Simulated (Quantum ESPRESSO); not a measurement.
**Fe2B: parallel and opposed starts**

A self-consistent run ends on one state, which hangs on the start. Several orders of Fe2B are started in Quantum ESPRESSO and their energies compared.

Program: Quantum ESPRESSO 7.5. Level of theory: PBE; plane waves with GBRV 1.5 PBE potentials, no spin-orbit coupling. Results are calculated unless marked as measured.

**Measured values to reproduce.**

For Fe2B, tetragonal CuAl2-type (quoted from earlier experiment), “Structural transformation and magnetic properties of (Fe0.7Co0.3)2B alloys doped with 5d elements: A combined first-principles and experimental study” (2021, arxiv:2104.13724) quotes earlier work: moment (total moment per 3d atom) about 1.9 μB [rounded literature value quoted in introduction; per 3d atom, temperature not stated].

The database entry behind the starting cell differs from later determinations by our own check (0.1 to 0.3 % short, probably kX units), so it need not match the best structure at ambient conditions.

### 1. Set-up

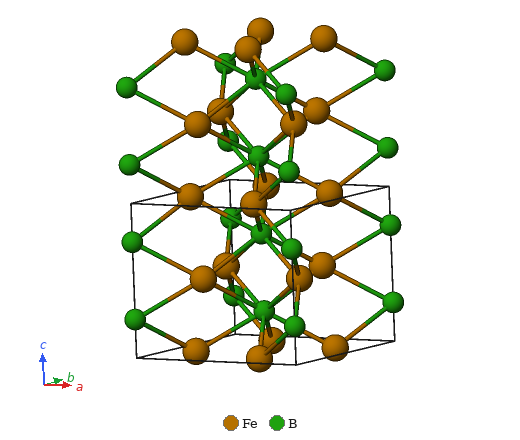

The starting structure, seen slightly off an axis (iron orange, boron green). 1×1×2 cells are drawn. This picture shows the conventional cell, with its axes. Some periodic images of atoms are drawn too.

Coordinates:

```
CELL_PARAMETERS angstrom
-2.54950 2.54950 2.12000
2.54950 -2.54950 2.12000
2.54950 2.54950 -2.12000
ATOMIC_POSITIONS crystal
Fe 0.16700 0.66700 0.83400
Fe 0.33300 0.16700 0.50000
Fe 0.83300 0.33300 0.16600
Fe 0.66700 0.83300 0.50000
B 0.75000 0.75000 0.00000
B 0.25000 0.25000 0.00000
```

The cell comes from the Crystallography Open Database.

### 2. Run 1 (ferro ++++)

The signs are those of the starting moments on the seeded atoms, the atoms that are given a moment.

ASE passes magmoms on as starting_magnetization. pw.x reads values of 1 or more as Bohr magnetons; where all are smaller, it reads them as fractions of the valence charge.

pw.py

```python
from ase import Atoms
from ase.calculators.espresso import Espresso, EspressoProfile

atoms = Atoms(['Fe', 'Fe', 'Fe', 'Fe', 'B', 'B'],
    cell=[[-2.5495, 2.5495, 2.12],
         [2.5495, -2.5495, 2.12],
         [2.5495, 2.5495, -2.12]],
    scaled_positions=[[0.167, 0.667, 0.834],
         [0.333, 0.167, 0.5],
         [0.833, 0.333, 0.166],
         [0.667, 0.833, 0.5],
         [0.75, 0.75, 0.0],
         [0.25, 0.25, 0.0]],
    pbc=True,
    magmoms=[2.8, 2.8, 2.8, 2.8, 0.0, 0.0])
input_data = {
    'control': {'calculation': 'scf', 'prefix': 'pwscf', 'outdir': './tmp', 'disk_io': 'nowf', 'tprnfor': True, 'tstress': True},
    'system': {'ecutwfc': 40.0, 'ecutrho': 280.0, 'nbnd': 52, 'occupations': 'smearing', 'smearing': 'fd', 'degauss': 0.00734986, 'nspin': 2},
    'electrons': {'conv_thr': 1.2e-08, 'electron_maxstep': 150, 'mixing_beta': 0.3},
}
atoms.calc = Espresso(
    profile=EspressoProfile(command='mpirun -n 4 pw.x -nk 4', pseudo_dir='pseudo'),
    pseudopotentials={'B': 'b_pbe_v1.4.uspp.F.UPF', 'Fe': 'fe_pbe_v1.5.uspp.F.UPF'},
    input_data=input_data,
    kpts=(8, 8, 8),
    koffset=(0, 0, 0))
atoms.get_potential_energy()
energy = atoms.calc.results['free_energy']
print(f'free energy: {energy:.6f} eV')
print('site moments (muB):', atoms.get_magnetic_moments().round(3))
```

Command:

```bash
$ OMP_NUM_THREADS=1 python3 pw.py > pw.log
```

Output:

```text
free energy: -13800.461612 eV
site moments (muB): [ 1.993  1.993  1.993  1.993 -0.13  -0.13 ]

--- espresso.pwo ---
Program PWSCF v.7.5 starts

Warning: card &CELL ignored
Warning: card &FCP ignored
Warning: card &RISM ignored

     Message from routine setup:
     using ibrav=0 with symmetry is DISCOURAGED, use correct ibrav instead

     K-points division:     npool     =       4
     Subspace diagonalization in iterative solution of the eigenvalue problem:

     G-vector sticks info
     --------------------
     sticks:   dense  smooth     PW     G-vecs:    dense   smooth      PW
     Sum        1221     687    249                29397    12681    2693

     Using Slab Decomposition

     bravais-lattice index     =            0
     lattice parameter (alat)  =       7.9040  a.u.
     unit-cell volume          =     371.9654 (a.u.)^3
     number of atoms/cell      =            6
     number of atomic types    =            2
     number of electrons       =        70.00
     number of Kohn-Sham states=           52
     kinetic-energy cutoff     =      40.0000  Ry
     charge density cutoff     =     280.0000  Ry
     scf convergence threshold =      1.2E-08
     mixing beta               =       0.3000
     number of iterations used =            8  plain     mixing
     Exchange-correlation=  SLA  PW   PBX  PBC
                           (   1   4   3   4   0   0   0)

     celldm(1)=   7.904004  celldm(2)=   0.000000  celldm(3)=   0.000000
     celldm(4)=   0.000000  celldm(5)=   0.000000  celldm(6)=   0.000000

     crystal axes: (cart. coord. in units of alat)
               a(1) = (  -0.609546   0.609546   0.506859 )
               a(2) = (   0.609546  -0.609546   0.506859 )
               a(3) = (   0.609546   0.609546  -0.506859 )

     reciprocal axes: (cart. coord. in units 2 pi/alat)
               b(1) = ( -0.000000  0.820282  0.986467 )
               b(2) = (  0.820282 -0.000000  0.986467 )
               b(3) = (  0.820282  0.820282  0.000000 )

     PseudoPot. # 1 for Fe read from file:
     fe_pbe_v1.5.uspp.F.UPF
     Pseudo is Ultrasoft + core correction, Zval = 16.0
     Generated by new atomic code, or converted to UPF format
     Using radial grid of  861 points,  6 beta functions with:
                l(1) =   0
                l(2) =   0
                l(3) =   1
                l(4) =   1
                l(5) =   2
                l(6) =   2
     Q(r) pseudized with  8 coefficients,  rinner =    1.000   1.000   1.000
                                                       1.000   1.000

     PseudoPot. # 2 for B  read from file:
     b_pbe_v1.4.uspp.F.UPF
     Pseudo is Ultrasoft + core correction, Zval =  3.0
     Generated by new atomic code, or converted to UPF format
     Using radial grid of  781 points,  4 beta functions with:
                l(1) =   0
                l(2) =   0
                l(3) =   1
                l(4) =   1
     Q(r) pseudized with  8 coefficients,  rinner =    1.100   1.100   1.100

     atomic species   valence    mass     pseudopotential
     Fe               16.00    55.84500     Fe( 1.00)
     B                 3.00    10.81000     B ( 1.00)

     Starting magnetic structure
     atomic species   magnetization
     Fe              0.175
     B               0.000

     16 Sym. Ops., with inversion, found ( 8 have fractional translation)

   Cartesian axes

     site n.     atom                  positions (alat units)
         1        Fe     tau(   1) = (   0.8131348   0.2035885   0.0000000  )
         2        Fe     tau(   2) = (   0.2035885   0.4059579   0.0000000  )
         3        Fe     tau(   3) = (  -0.2035885   0.4059579   0.5068595  )
         4        Fe     tau(   4) = (   0.4059579   0.2035885   0.5068595  )
         5        B      tau(   5) = (   0.0000000   0.0000000   0.7602892  )
         6        B      tau(   6) = (   0.0000000   0.0000000   0.2534297  )

     number of k points=    59  Fermi-Dirac smearing, width (Ry)=  0.0073
                       cart. coord. in units 2pi/alat
        k(    1) = (   0.0000000   0.0000000   0.0000000), wk =   0.0019531
        k(    2) = (   0.1025353   0.1025353   0.0000000), wk =   0.0078125
        k(    3) = (   0.2050705   0.2050705   0.0000000), wk =   0.0078125
        k(    4) = (   0.3076058   0.3076058   0.0000000), wk =   0.0078125
        k(    5) = (  -0.4101411  -0.4101411   0.0000000), wk =   0.0039062
        [... 54 further k-points ...]

     Dense  grid:    29397 G-vectors     FFT dimensions: (  48,  48,  45)

     Smooth grid:    12681 G-vectors     FFT dimensions: (  32,  32,  32)

     Check: negative core charge=   -0.000056
     Generating pointlists ...
     new r_m :   0.2145 (alat units)  1.6956 (a.u.) for type    1
     new r_m :   0.2091 (alat units)  1.6526 (a.u.) for type    2

     Initial potential from superposition of free atoms

     starting charge      65.9994, renormalised to      70.0000
     Starting wfcs are   60 randomized atomic wfcs

     Self-consistent Calculation

     iteration #  1     ecut=    40.00 Ry     beta= 0.30
     Davidson diagonalization with overlap
     ethr =  1.00E-02,  avg # of iterations =  2.4

     total energy              =   -1011.47062742 Ry
     estimated scf accuracy    <      11.23665191 Ry

     total magnetization       =     6.64 Bohr mag/cell
     absolute magnetization    =     7.05 Bohr mag/cell

     iteration #  2     ecut=    40.00 Ry     beta= 0.30
     Davidson diagonalization with overlap
     ethr =  1.00E-02,  avg # of iterations =  2.0

     total energy              =   -1013.94906168 Ry
     estimated scf accuracy    <       2.32635315 Ry

     total magnetization       =     7.46 Bohr mag/cell
     absolute magnetization    =     8.18 Bohr mag/cell

     iteration #  3     ecut=    40.00 Ry     beta= 0.30
     Davidson diagonalization with overlap
     ethr =  3.32E-03,  avg # of iterations =  1.1

     total energy              =   -1014.29694944 Ry
     estimated scf accuracy    <       0.05650118 Ry

     total magnetization       =     8.03 Bohr mag/cell
     absolute magnetization    =     8.69 Bohr mag/cell

     [... further iterations left out ...]

     iteration # 10     ecut=    40.00 Ry     beta= 0.30
     Davidson diagonalization with overlap
     ethr =  1.55E-09,  avg # of iterations =  2.0

     total energy              =   -1014.31530782 Ry
     estimated scf accuracy    <       0.00000197 Ry

     total magnetization       =     7.74 Bohr mag/cell
     absolute magnetization    =     8.69 Bohr mag/cell

     iteration # 11     ecut=    40.00 Ry     beta= 0.30
     Davidson diagonalization with overlap
     ethr =  1.55E-09,  avg # of iterations =  1.5

     total energy              =   -1014.31530851 Ry
     estimated scf accuracy    <       0.00000007 Ry

     total magnetization       =     7.74 Bohr mag/cell
     absolute magnetization    =     8.68 Bohr mag/cell

     iteration # 12     ecut=    40.00 Ry     beta= 0.30
     Davidson diagonalization with overlap
     ethr =  1.02E-10,  avg # of iterations =  2.0

     total energy              =   -1014.31530861 Ry
     estimated scf accuracy    <       0.00000001 Ry

     total magnetization       =     7.74 Bohr mag/cell
     absolute magnetization    =     8.68 Bohr mag/cell

     iteration # 13     ecut=    40.00 Ry     beta= 0.30
     Davidson diagonalization with overlap
     ethr =  1.79E-11,  avg # of iterations =  2.3

     Magnetic moment per site  (integrated on atomic sphere of radius R)
     atom   1 (R=0.215)  charge= 13.7523  magn=  1.9927
     atom   2 (R=0.215)  charge= 13.7523  magn=  1.9927
     atom   3 (R=0.215)  charge= 13.7523  magn=  1.9927
     atom   4 (R=0.215)  charge= 13.7523  magn=  1.9927
     atom   5 (R=0.209)  charge=  2.0578  magn= -0.1297
     atom   6 (R=0.209)  charge=  2.0578  magn= -0.1297

     End of self-consistent calculation

     Number of k-points >= 100: set verbosity='high' to print the bands.

     the Fermi energy is    18.0912 ev

!    total energy              =   -1014.31530865 Ry
     estimated scf accuracy    <          2.6E-09 Ry
     smearing contrib. (-TS)   =      -0.01075335 Ry
     internal energy E=F+TS    =   -1014.30455531 Ry

     The total energy is F=E-TS. E is the sum of the following terms:
     one-electron contribution =    -484.42417522 Ry
     hartree contribution      =     284.87267466 Ry
     xc contribution           =    -122.91000292 Ry
     ewald contribution        =    -691.84305182 Ry

     total magnetization       =     7.74 Bohr mag/cell
     absolute magnetization    =     8.68 Bohr mag/cell

     convergence has been achieved in  13 iterations

     Forces acting on atoms (cartesian axes, Ry/au):

     atom    1 type  1   force =     0.00002584    0.00002584    0.00000000
     atom    2 type  1   force =     0.00002584   -0.00002584   -0.00000000
     atom    3 type  1   force =    -0.00002584   -0.00002584    0.00000000
     atom    4 type  1   force =    -0.00002584    0.00002584    0.00000000
     atom    5 type  2   force =     0.00000000   -0.00000000    0.00000000
     atom    6 type  2   force =    -0.00000000    0.00000000   -0.00000000

     Total force =     0.000073     Total SCF correction =     0.000271
     SCF correction compared to forces is large: reduce conv_thr to get better values

     Computing stress (Cartesian axis) and pressure

          total   stress  (Ry/bohr**3)                   (kbar)     P=      -39.54
  -0.00031771  -0.00000000   0.00000000          -46.74       -0.00        0.00
  -0.00000000  -0.00031771   0.00000000           -0.00      -46.74        0.00
   0.00000000   0.00000000  -0.00017097            0.00        0.00      -25.15

=------------------------------------------------------------------------------=
   JOB DONE.
=------------------------------------------------------------------------------=
```

Wall time 84 s (4 MPI ranks of Arm Neoverse N1, shared host); peak memory 0.59 GiB; 5.6 min of CPU time.

Spin moment in the atom's sphere by atom:

| atom | spin moment in the atom's sphere (μB) |
| --- | --- |
| Fe1 | 1.99 |
| Fe2 | 1.99 |
| Fe3 | 1.99 |
| Fe4 | 1.99 |
| B5 | -0.13 |
| B6 | -0.13 |

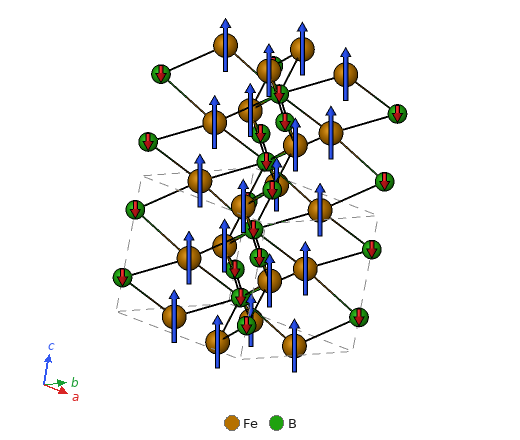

Spin moment in the atom's sphere as arrows, the longest 1.99 μB. Up and down stand for the sign. Arrows give size and sign along the axis of quantisation, drawn up and down the page. Each arrow also spans its atom, so small moments look longer than they are. The two directions have two colours. 1×1×2 conventional cells are drawn. Some periodic images of atoms are drawn too.

Numbers from this step:

| Quantity | Value |
| --- | --- |
| smearing term TS | 0.1463 eV |
| pressure | -3.954 GPa |
| magnetization | 7.736 μB |
| absolute magnetization | 8.678 μB |
| final state | ferromagnetic |

[end of part 1 of 2]

[Logs and program files are shortened in this print: banners, set-up blocks, solver, clock and traceback lines can be left out without a mark of their own.]

[Logs are printed without paths, hosts, clocks, repeated set-up lines and the standing remarks that a program may print on its own settings, such as how far it seeks lower states.]

[Hosts, paths, dates, database ids (printed as entryN), source tags and the programs' standing remarks are cut or masked in the printed files.]

[Where a cell is said to come from a database of computed structures, the database is the Materials Project.]
